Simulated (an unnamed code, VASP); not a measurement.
**Bi2Te3 (Tellurobismuthite) in two plane-wave programs**

One calculation is typed for both programs; each brings its own data sets and cutoff. How far apart do they land?

Main program and level: unnamed code; plane waves, with VASP 6.6.1 beside it; single point at PBEsol.

**1. Starting point**

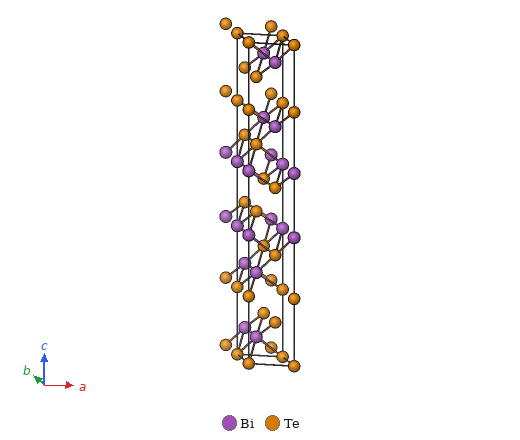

The cell as given, slightly off an axis (bismuth purple, tellurium orange). 1×2×1 cells are drawn. This picture shows the conventional cell, with its axes. Bonds to atoms that aren't drawn are left out. Some periodic images of atoms are drawn too.

**2. The unnamed code: single point, PBEsol**

The unnamed code runs on its default PAW (the set named soft_2) files.

With cell and atoms fixed, the geometry can't cause a difference; cores, projectors, grids and the points listed under the comparison can.

Contents of input.yaml:

```yaml
crystal:
  lattice:
    - [2.193, 1.2661291403, 10.1656666667]
    - [-2.193, 1.2661291403, 10.1656666667]
    - [0.0, -2.5322582807, 10.1656666667]
  atoms:
    - { symbol: Bi, position: [0.4000325418, 0.4000325418, 0.4000325418] }
    - { symbol: Bi, position: [0.5999674582, 0.5999674582, 0.5999674582] }
    - { symbol: Te, position: [0.0, 0.0, 0.0] }
    - { symbol: Te, position: [0.2095499851, 0.2095499851, 0.2095499851] }
    - { symbol: Te, position: [0.7904500149, 0.7904500149, 0.7904500149] }
hamiltonian:
  xc: pbesol
  pseudopotentials: { kind: paw }
kpoints:
  mp_grid: { grid: [6, 6, 6] }
scf:
  occupations: { method: gaussian, width: 0.01 }
  n_extra_bands: 5
output:
  forces: true
  stress: true
  eigenvalues: true
```

Run with:

```bash
> dft run input.yaml --threads 2 --pin off --max-ram 4608MiB --backend cpu --events-out ev --progress --plain --runs-dir out
```

Numbers of over 12 decimals in the logs are rounded to 6 here.

Output:

```text
basis.fft_grid_basis auto: the FFT boxes are laid along the combinations [[1, 0, -1], [0, 1, -1], [0, 0, 1]] of the cell's own vectors, 4.386, 4.386 and 10.476 Å long. The dense box has 30×30×72 points. Along the cell's own vectors, as sized, it would have 72×72×72, 5.76 times as many. Of the 12 symmetry operations that the crystal satisfies within crystal.symmetry.tolerance (time reversal apart; of a slab, those tha [...]
scf.n_extra_bands = 5 over 39 filled bands (N_el = 78.0): the run solves 44 bands
Engine: dft, x86_64-unknown-linux-gnu
Pseudopotentials: kind: paw
Pseudopotential: Bi, paw, valence charge 15, recommended cutoff 420 eV (normal), Bi.paw
Pseudopotential: Te, paw, valence charge 16, recommended cutoff 420 eV (normal), Te.paw
Functional definition: PBEsol
  exchange = pbesol_x
  correlation = pbesol_c
Crystal: 5 atoms, lattice volume = 169.357 Å³
Basis set: ecut = 420 eV, 3345 PW (Γ), FFT grids on a1−a3, a2−a3, a3, exchange–correlation on 60×60×144 points (8 copies of the dense FFT grid, shifted against one another)
Bands: 44, of which v1, the nominal top of the filled ones, is band 39 counted from 1 (38 counted from 0)
Symmetry: 12 space group operations
Space group: R-3m (ITA 166), of the structure as read, at distance tolerance 5.5e-5 Å
k-points: 32 of 216
Non-local potential: Bi, projectors of the file, l = 0: 2, l = 1: 2, l = 2: 2, l = 3: 2
Non-local potential: Te, projectors of the file, l = 0: 2, l = 1: 2, l = 2: 2, l = 3: 2
PAW form: soft (Blöchl's): semilocal exchange-correlation on the pseudo side does not see the compensation charge
PAW frozen core: Bi, regenerated for the run's functional, and the local potential with it (the file was generated under x = pbe(κ = 0.804, μ = 0.219515), c = pbe(β = 0.066725))
PAW frozen core: Te, regenerated for the run's functional, and the local potential with it (the file was generated under x = pbe(κ = 0.804, μ = 0.219515), c = pbe(β = 0.066725))
PAW one-centre angular grid: Bi, 590 points (default); XC on 64 Gauss nodes
PAW one-centre angular grid: Te, 590 points (default); XC on 64 Gauss nodes
Initial density: superposition of atomic densities (neutral atoms: chi_scale 0, normalization atom), corrected by the library's trained network
Initial wavefunctions: pseudopotential atomic-orbital guess
Functional: x = pbesol(κ = 0.804, μ = 0.123457), c = pbesol(β = 0.046)
SCF iter   1: F=—  HF=-45189.660313 eV  |F-HF|=—  |Δ(HF+E_count)|=         —  Δρ=2.04e-3  dr2=1.30e-2  ethr=1.77e-3  ⟨swp⟩=8.1  Hψ=5713  notcnv=0
preconditioner: auto → Resta (q_TF=auto, 2.398 Å⁻¹)  ε∞=5.0  [insulator: Δε(μ)=0.223 eV  Ē_g=7.558 eV  σ=0.010 eV  W_gap=1.00  n_scr=42 (ndim 8)  ℏωp=15.1 eV  f_vac=0.015  D(μ)=0.00/eV (n_scr^D=0)  ε∞_Penn≈5.0]
SCF iter   2: F=—  HF=-45189.653691 eV  |F-HF|=—  |Δ(HF+E_count)|=   6.62e-3  Δρ=1.08e-3  dr2=2.23e-3  ethr=1.67e-5  ⟨swp⟩=3.0  Hψ=2687  notcnv=0  defer=32
SCF iter   3: F=—  HF=-45189.653422 eV  |F-HF|=—  |Δ(HF+E_count)|=   2.69e-4  Δρ=3.52e-4  dr2=6.09e-4  ethr=2.86e-6  ⟨swp⟩=2.1  Hψ=2434  notcnv=0  defer=32
SCF iter   4: F=—  HF=-45189.653407 eV  |F-HF|=—  |Δ(HF+E_count)|=   1.44e-5  Δρ=1.64e-4  dr2=5.62e-5  ethr=7.80e-7  ⟨swp⟩=2.0  Hψ=1526  notcnv=0  defer=32
SCF iter   5: F=—  HF=-45189.653421 eV  |F-HF|=—  |Δ(HF+E_count)|=   1.36e-5  Δρ=5.70e-5  dr2=1.20e-5  ethr=7.20e-8  ⟨swp⟩=2.4  Hψ=2322  notcnv=0  defer=32
SCF iter   6: F=—  HF=-45189.653420 eV  |F-HF|=—  |Δ(HF+E_count)|=   3.19e-7  Δρ=1.74e-5  dr2=7.87e-7  ethr=1.54e-8  ⟨swp⟩=2.8  Hψ=2222  notcnv=0  defer=32
SCF iter   7: F=-45189.653421 eV  HF=-45189.653421 eV  |F-HF|=1.57e-8  |Δ(HF+E_count)|=   4.75e-7  Δρ=5.51e-6  dr2=5.59e-8  ethr=1.28e-10  ⟨swp⟩=9.2  Hψ=7657  notcnv=0
SCF 1 converged in 7 iterations: F = -45189.653421 eV  dr2 = 5.59e-8
  greatest PAW one-centre occupation: 0.998 electrons in one spin orbital (limit 2), on the Te atom at site 4 (counted from 0), in its partial waves of l = 2
SCF converged after 7 iterations
Free energy (F): -45189.653421 eV
Harris-Foulkes:  -45189.653421 eV  (|F-HF|=1.57e-8)
Internal energy: -45189.653421 eV  (E = F + TS)
E sigma→0 (E₀):  -45189.653421 eV
Fermi energy:    9.273200 eV
--- Per-component energies (eV) ---
  E_band       = -1000.110287
  E_kinetic    = 1145.429751
  E_local      = -6875.660162  (includes V_loc(G=0)·N_el)
  E_nonlocal   = 202.641941
  E_hartree    = 3421.870672
  E_xc         = -671.406855
  E_vxc        = -601.473718  (∫ρ·V_xc dr)
  E_paw        = -34772.385081  (= ΣΔE_a)
  E_vpaw       = -1714.777375  (= ΣTr[D̂ρ^β])
  E_aug_tail   = -0.001520  (compensation charges beyond the density's cutoff)
  E_ewald      = -7641.446118
  E_core_change = 1.303950  (= ΣΔE_core)
  E_smearing   = -0.000000  (= −TS)
  E_closure    = -0.000000  (closes the sum)
  Σ components = -45189.653421   (vs F -45189.653421, Δ=0.00e0)
--- Forces (eV/Å), atoms counted from 1 ---
  atom   1  Bi    -0.00000000    -0.00000000     0.01925851
  atom   2  Bi    -0.00000000     0.00000000    -0.01925851
  atom   3  Te     0.00000000    -0.00000000    -0.00000000
  atom   4  Te     0.00000000    -0.00000000     0.09669427
  atom   5  Te     0.00000000     0.00000000    -0.09669427
  max |Σ_I F_I| component: 1.39e-17 eV/Å
--- Stress (GPa, compression-positive) ---
       -0.488724       0.000000      -0.000000
        0.000000      -0.488724       0.000000
       -0.000000       0.000000      -0.759241
  P = ⅓ Tr σ = -0.5789 GPa (-5.789 kbar)
--- Band table (eV; the first three rows and the last of 32) ---
  k-point 0: bands = [... 35 lower, 7.4592, 8.3055, 8.3055, 9.1543, 9.3921, 9.8002, 9.8002, 11.0980, ... 1 higher]
  k-point 1: bands = [... 35 lower, 7.7044, 8.0899, 8.1735, 8.6209, 10.2968, 10.5014, 10.6591, 11.1577, ... 1 higher]
  k-point 2: bands = [... 35 lower, 6.5903, 7.7432, 8.2394, 8.5444, 9.9832, 10.4143, 10.9637, 11.8569, ... 1 higher]
  k-point 31: bands = [... 35 lower, 7.7501, 8.0161, 8.0161, 8.6991, 9.9664, 10.2867, 10.2867, 10.7935, ... 1 higher]
```

It took 12 s on 2 threads of Intel Xeon Platinum 8259CL at 2.50GHz (Skylake/Cascade Lake), shared host; peak memory 0.59 GiB; 19 s of CPU time.

Reading the cycles: dr2 is the Hartree energy of the density residual (eV), the measure of convergence; HF is the Harris–Foulkes estimate of the energy, which meets the free energy F at convergence.

The run ends at a pressure of -0.58 GPa, with forces up to 0.097 eV/Å.

**3. VASP: single point, PBEsol**

The same cell, functional, mesh and smearing now go to VASP, with its own data sets and cutoff.

Lines of VASP's logs that name or quote its potential files are left out.

Contents of INCAR:

```
SYSTEM = Bi2Te3
PREC = Accurate
ENCUT = 400
EDIFF = 1E-07
NELM = 100
ISMEAR = 0
SIGMA = 0.01
LREAL = .FALSE.
ALGO = Normal
GGA = PS
NBANDS = 30
LORBIT = 11
LWAVE = .FALSE.
LCHARG = .FALSE.
KPAR = 2
```

Contents of POSCAR:

```
Bi2Te3
1.0
    2.1930000000      1.2661291403     10.1656666667
   -2.1930000000      1.2661291403     10.1656666667
    0.0000000000     -2.5322582807     10.1656666667
Bi Te
2 3
Direct
    0.4000325418      0.4000325418      0.4000325418
    0.5999674582      0.5999674582      0.5999674582
    0.0000000000      0.0000000000      0.0000000000
    0.2095499851      0.2095499851      0.2095499851
    0.7904500149      0.7904500149      0.7904500149
```

Contents of KPOINTS:

```
Automatic mesh
0
Gamma
6 6 6
0 0 0
```

The projector-augmented-wave data sets are Bi_d and Te (PBE family, release 64).

Run with:

```bash
> mpirun -np 2 vasp_std
```

Output:

```text
[banner, memory and clock lines left out]
running    2 mpi-ranks, on    1 nodes
 distrk:  each k-point on    1 cores,    2 groups
 distr:  one band on    1 cores,    1 groups

 POSCAR found type information on POSCAR BiTe
 POSCAR found :  2 types and       5 ions
|                                                                             |
|               ----> ADVICE to this user running VASP <----                  |
|                                                                             |
|     You enforced a specific xc type in the INCAR file but a different       |
|     [... a line on the potential file left out ...]
|     I HOPE YOU KNOW WHAT YOU ARE DOING!                                     |
|                                                                             |

 LDA part: xc-table for (Slater+PW92), standard interpolation
 POSCAR, INCAR and KPOINTS ok, starting setup
 FFT: planning ... GRIDC
 FFT: planning ... GRID_SOFT
 FFT: planning ... GRID
 WAVECAR not read
 entering main loop
       N       E                     dE             d eps       ncg     rms          rms(c)
DAV:   1     0.392349674638E+03    0.39235E+03   -0.18990E+04  1936   0.128E+03
DAV:   2     0.204758572068E+02   -0.37187E+03   -0.36019E+03  2070   0.354E+02
DAV:   3    -0.189507119652E+02   -0.39427E+02   -0.37817E+02  2452   0.131E+02
DAV:   5    -0.205655896846E+02   -0.65580E-01   -0.65532E-01  2702   0.565E+00    0.784E+00
DAV:   6    -0.202927272869E+02    0.27286E+00   -0.42058E-01  2360   0.488E+00    0.584E+00
DAV:   7    -0.202928970693E+02   -0.16978E-03   -0.22187E-01  2322   0.218E+00    0.976E-01
DAV:   8    -0.202915030942E+02    0.13940E-02   -0.29337E-02  2142   0.105E+00    0.543E-01
DAV:   9    -0.202909490632E+02    0.55403E-03   -0.31629E-03  2182   0.392E-01    0.348E-01
DAV:  10    -0.202910616606E+02   -0.11260E-03   -0.92268E-04  2118   0.169E-01    0.741E-02
DAV:  11    -0.202910699376E+02   -0.82770E-05   -0.67830E-05  2368   0.556E-02    0.379E-02
DAV:  12    -0.202910722952E+02   -0.23576E-05   -0.20460E-05  2536   0.204E-02    0.241E-02
DAV:  13    -0.202910708688E+02    0.14264E-05   -0.42503E-06  1954   0.109E-02    0.777E-03
DAV:  14    -0.202910711503E+02   -0.28152E-06   -0.79151E-07  1894   0.493E-03    0.316E-03
DAV:  15    -0.202910710256E+02    0.12474E-06   -0.93202E-08  1130   0.206E-03    0.208E-03
DAV:  16    -0.202910709873E+02    0.38232E-07   -0.32951E-08  1086   0.211E-03
   1 F= -.20291071E+02 E0= -.20291071E+02  d E =-.669467E-44
```

Parts of OUTCAR (step 3):

```text
ion  position               nearest neighbor table
   1  0.400  0.400  0.400-   5 3.07   5 3.07   5 3.07   3 3.25   3 3.25   3 3.25
   2  0.600  0.600  0.600-   4 3.07   4 3.07   4 3.07   3 3.25   3 3.25   3 3.25
   3  0.000  0.000  0.000-   2 3.25   1 3.25   2 3.25   2 3.25   1 3.25   1 3.25
   4  0.210  0.210  0.210-   2 3.07   2 3.07   2 3.07   5 3.64   5 3.64   5 3.64
   5  0.790  0.790  0.790-   1 3.07   1 3.07   1 3.07   4 3.64   4 3.64   4 3.64

  LATTYP: Found a trigonal (rhomboedric) cell.
 ALAT       =    10.4763118882
 COS(alpha) =     0.9123624111

 Subroutine GETGRP returns: Found 12 space group operations
 (whereof 12 operations were pure point group operations)

The static configuration has the point symmetry D_3d.

 Found     32 irreducible k-points:

   k-points           NKPTS =     32   k-points in BZ     NKDIM =     32   number of bands    NBANDS=     30

   dimension x,y,z NGX =    70 NGY =   70 NGZ =   70
   dimension x,y,z NGXF=   140 NGYF=  140 NGZF=  140

   ENCUT  =  400.0 eV  29.40 Ry    5.42 a.u.  17.08 17.08 17.08*2*pi/ulx,y,z

   NELECT =      48.0000    total number of electrons

 k-points in reciprocal lattice and weights: Automatic mesh
   0.00000000  0.00000000  0.00000000       0.005
   0.16666667 -0.00000000  0.00000000       0.028
   0.33333333  0.00000000  0.00000000       0.028
   0.50000000 -0.00000000  0.00000000       0.014
   0.16666667  0.16666667  0.00000000       0.028
   0.33333333  0.16666667  0.00000000       0.056
   0.50000000  0.16666667  0.00000000       0.056
  -0.33333333  0.16666667 -0.00000000       0.056
  -0.16666667  0.16666667  0.00000000       0.028
[...]
-0.33333333  0.50000000  0.33333333       0.028
   0.50000000  0.50000000  0.50000000       0.005

 average (electrostatic) potential at core
       1-104.9679       2-104.9679       3 -87.9049       4 -88.0981       5 -88.0981

 E-fermi :   6.1961

 k-point     1 :       0.0000    0.0000    0.0000
  band No.  band energies     occupation
    ...
     20       4.3621      2.00000
     21       4.3621      2.00000
     22       5.2111      2.00000
     23       5.2111      2.00000
     24       6.0657      2.00000
     25       6.2915      0.00000
     26       6.7020      0.00000
     27       6.7020      0.00000
     28       7.9945      0.00000
     29       8.1633      0.00000
    ...

 k-point     2 :       0.1667   -0.0000    0.0000
  band No.  band energies     occupation
    ...
     20       4.2912      2.00000
     21       4.6056      2.00000
     22       4.9966      2.00000
     23       5.0856      2.00000
     24       5.5261      2.00000
     25       7.1993      0.00000
     26       7.3962      0.00000
     27       7.5628      0.00000
     28       8.0595      0.00000
     29       8.0783      0.00000
    ...

 k-point     3 :       0.3333    0.0000    0.0000
  band No.  band energies     occupation
    ...
     20       3.4717      2.00000
     21       3.4938      2.00000
     22       4.6491      2.00000
     23       5.1452      2.00000
     24       5.4513      2.00000
     25       6.8812      0.00000
     26       7.3188      0.00000
     27       7.8663      0.00000
     28       8.7549      0.00000
     29       9.1655      0.00000
    ...

  Total       -0.5166585     -0.5166585     -0.8012346      0.0000000      0.0000000      0.0000000
  in kB       -4.8877659     -4.8877659     -7.5799535      0.0000000      0.0000000      0.0000000
  external PRESSURE =      -5.7851618 kB  Pullay stress =       0.0000000 kB

  energy-cutoff  :      400.00
  volume of cell :      169.36
      direct lattice vectors                 reciprocal lattice vectors
     2.193000000  1.266129140 10.165666667     0.227998176  0.131634808  0.032790111
    -2.193000000  1.266129140 10.165666667    -0.227998176  0.131634808  0.032790111
     0.000000000 -2.532258281 10.165666667     0.000000000 -0.263269617  0.032790111

 POSITION                                       TOTAL-FORCE (eV/Angst)
 -----------------------------------------------------------------------------------
      0.00000     -0.00000     12.19979         0.000000     -0.000000      0.007252
      0.00000     -0.00000     18.29721         0.000000      0.000000     -0.007252
      0.00000      0.00000      0.00000        -0.000000      0.000000      0.000000
      0.00000     -0.00000      6.39065         0.000000     -0.000000      0.077526
      0.00000     -0.00000     24.10635         0.000000      0.000000     -0.077526
 -----------------------------------------------------------------------------------
    total drift:                               -0.000000      0.000000      0.000000

  FREE ENERGIE OF THE ION-ELECTRON SYSTEM (eV)
  ---------------------------------------------------
  free  energy   TOTEN  =       -20.2910709873 eV

  energy  without entropy=      -20.2910709873  energy(sigma->0) =      -20.29107099

 total charge
# of ion       s       p       d       tot
------------------------------------------
    1        1.590   1.136   9.945  12.672
    2        1.590   1.136   9.945  12.672
    3        1.388   1.961   0.023   3.371
    4        1.408   1.898   0.025   3.331
    5        1.408   1.898   0.025   3.331
--------------------------------------------------
tot          7.384   8.029  19.964  35.377

[... 3 further parts left out ...]
```

The run ends at a pressure of -0.58 GPa, with forces up to 0.078 eV/Å.

**4. Side by side**

Known differences besides the PAW data sets themselves: the data sets hold 78 valence electrons in the unnamed code (default PAW (the set named soft_2) files) and 48 in VASP; the cutoff is 420 eV in the unnamed code and 400 eV in VASP; the unnamed code makes its cores anew for this functional, VASP keeps those of its PBE data sets; VASP leaves aspherical gradient terms in its spheres out (LASPH is not set), the unnamed code keeps them. Total energies have different zeros and are not compared.

The two programs side by side:

```
              quantity  unnamed  VASP  difference
        pressure (GPa)   -0.58  -0.58        0.00
gap on the k mesh (eV)   0.238  0.226      +0.012
```

Forces (eV/Å; atoms numbered as in POSCAR):

```
atom       unnamed x, y, z          VASP x, y, z
 Bi1   0.000, 0.000, 0.019   0.000, 0.000, 0.007
 Bi2  0.000, 0.000, -0.019  0.000, 0.000, -0.007
 Te3   0.000, 0.000, 0.000   0.000, 0.000, 0.000
 Te4   0.000, 0.000, 0.097   0.000, 0.000, 0.078
 Te5  0.000, 0.000, -0.097  0.000, 0.000, -0.078
```

The forces differ by 8.3 meV/Å r.m.s., which is 29.1 % of the r.m.s. force of 0.03 eV/Å (both taken over all components). The unnamed code's pressure holds a Pulay correction of 0.03 GPa; VASP's holds none.

**5. Outcome**

| Quantity | Value |
| --- | --- |
| difference in gap on the k mesh (single point, PBEsol) | 0.012 eV |
| r.m.s. force difference (single point, PBEsol) | 8.3 meV/Å |

**Reading.** The r.m.s. force difference is 8.3 meV/Å (single point, PBEsol), within the 12 meV/Å picked in this series as the mark of a large difference. 1 further run on this material is not shown. How closely two codes agree says nothing of how well the functional describes the real material.

[Lines on the potential files, build, host, timing and source positions are cut from VASP's logs without a mark.]

[Logs are printed without paths, hosts, clocks, repeated set-up lines and the standing remarks that a program may print on its own settings, such as how far it seeks lower states.]

[Hosts, paths, dates, database ids (printed as entryN), source tags and the programs' standing remarks are cut or masked in the printed files.]
